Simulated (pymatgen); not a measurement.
# Sr₂MnMoO₆ seen with X-rays and with neutrons

Sr₂MnMoO₆, monoclinic, space group P2₁/c (No. 14); a = 5.667 Å, b = 5.654 Å, c = 9.795 Å and β = 125.3°. The two patterns below are simulations from the same structure, for Cu Kα₁ radiation (1.5406 Å) and neutrons of 1.622 Å (without magnetic scattering). The axis d doesn’t depend on the wavelength, so lines of the same planes stand at the same place.

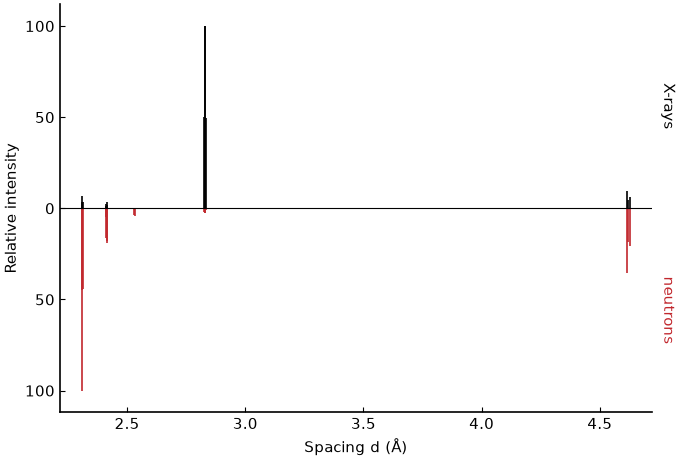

In the range that both cover, (113̄) (d = 2.828 Å) is the strongest line with X-rays and (022) (d = 2.308 Å) with neutrons. (022) goes from 7 % with X-rays to 100 % with neutrons. (111) goes from 100 % with X-rays to 2 % with neutrons. X-rays scatter from electrons, so Mo with 42 of them outweighs O with 8, and the atoms' scattering falls off towards small d. Neutrons scatter from nuclei, without such a fall-off, and with scattering lengths that have nothing to do with the number of electrons: 6.7 fm for Mo, 7.0 fm for Sr, −3.7 fm for Mn and 5.8 fm for O. The negative sign of Mn means a phase opposite to that of the other nuclei. The X-ray pattern was computed with B factors of 0.8 to 1.4 Å², the neutron pattern with the atoms at rest. Both patterns are scaled to their strongest line in the range shown; lines under about 1 % are missing.

Measured cost of the runs behind these results (pymatgen, Sr2MnMoO6), all on 1 thread of Arm Neoverse V2, shared host:

| run | wall time |
| --- | --- |
| X-ray powder pattern | 1.3 s |
| neutron powder pattern | 1.3 s |
